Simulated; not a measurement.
# Single-point calculation of CAuBrO (charge −1)

- system: CAuBrO (Au(CO)Br), charge −1, multiplicity 2
- method: UKS PBE0-D4/def2-SVP

The geometry comes from this level: r2SCAN-D4/def2-SVP.

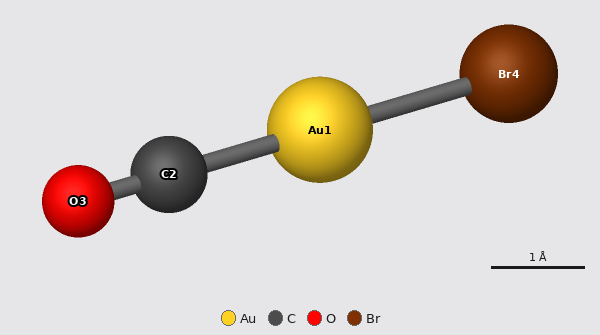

Figure 1. The input geometry (ball-and-stick view, seen at a tilt; atoms are numbered from 1 in the order of the input). Sticks mark near contacts. Bond lengths as drawn: Au–Br 2.37 Å, Au–C 1.90 Å and C–O 1.14 Å.

Input file:
```yaml
crystal:
  periodic: [false, false, false]
  atoms:
    - {symbol: Au, position_ang: [-0.006054, 0.001924, -0.639791]}
    - {symbol: C, position_ang: [0.010992, -0.003309, 1.256666]}
    - {symbol: O, position_ang: [0.021686, -0.006688, 2.396633]}
    - {symbol: Br, position_ang: [-0.026623, 0.008073, -3.013497]}
basis:
  gaussian: {orbitals: def2-SVP}
total_charge: -1
magnetization: {spin_polarized: true, initial_magnetization: 1}
hamiltonian: {xc: pbe0, dispersion: d4}
output: {orbitals: {seedname: orbitals}}
```

Command:
```bash
dft run in.yaml --threads 4 --pin off --events-out ev --progress --plain --max-ram 3916MiB
```

The program's output:
```
Functional definition: PBE0
  name "PBE0"
  cite "Adamo & Barone, J. Chem. Phys. 110, 6158 (1999) doi:10.1063/1.478522"
  cite "Perdew, Burke & Ernzerhof, Phys. Rev. Lett. 77, 3865 (1996) doi:10.1103/PhysRevLett.77.3865"
  parent pbe
  parameter a = 0.25
  parameter kappa = 0.804
  parameter beta = 0.06672455060314922
  exchange = (1 - a)*pbe_x(kappa = kappa, mu = beta*pi^2/3) + a*exact_x
  correlation = pbe_c(beta = beta)
903 factors; integrals over basis functions are off by at most 1.0e-3 eV
mean field evaluation 1: about -76800.6603 eV, gradient 2.5e1 eV
mean field evaluation 2: about -76794.6951 eV, gradient 4.5e1 eV
mean field evaluation 4: about -76803.2588 eV, gradient 2.2e0 eV
mean field evaluation 8: about -76803.4257 eV, gradient 2.7e-1 eV
mean field evaluation 16: about -76803.4261 eV, gradient 5.5e-4 eV
mean field evaluation 32: about -76803.4261 eV, gradient 1.2e-2 eV
mean field -76803.42611108 eV, -2822.4738503503 hartree, gradient 2.4e-6 eV, S^2 0.752991; 3 other end points of the search recorded, 0 dependent functions left out
reference -76803.42613786 eV, -2822.4738513342 hartree; 35, 34 occupied and 57, 58 virtual orbitals, 903 factors
Total energy: -76803.52325403 eV, -2822.4774202879 hartree
```

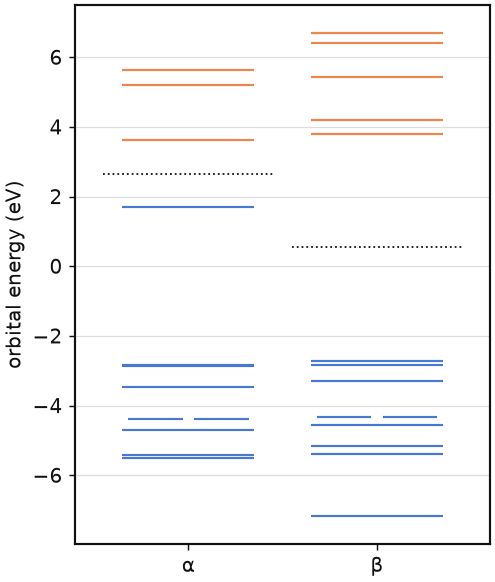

Figure 2. Orbital energies near the frontier for α and β spins; the dotted line parts filled from empty levels, and levels within 0.02 eV of each other stand side by side. α: highest filled 1.69 eV, lowest empty 3.61 eV, 1.92 eV apart; β: highest filled −2.71 eV, lowest empty 3.81 eV, 6.52 eV apart.

Key numbers:

- outcome: converged
- total energy: −76803.5233 eV
- mean-field energy: −76803.4261 eV
- dispersion energy: −0.0971 eV
- ⟨S²⟩: 0.753
- SCF solution under orbital rotations: stable
- HOMO (either spin): 1.69 eV
- LUMO (either spin): 3.61 eV
- hardware: 4 threads of Arm Neoverse N1, 69 GiB of memory available, shared host
- wall time: 30 s (CPU time 1.9 min)
- peak memory: 0.43 GiB

Remarks:

The highest filled orbital lies above zero: either the extra electron isn't bound at this level, or the self-interaction error of the functional lifts the level.
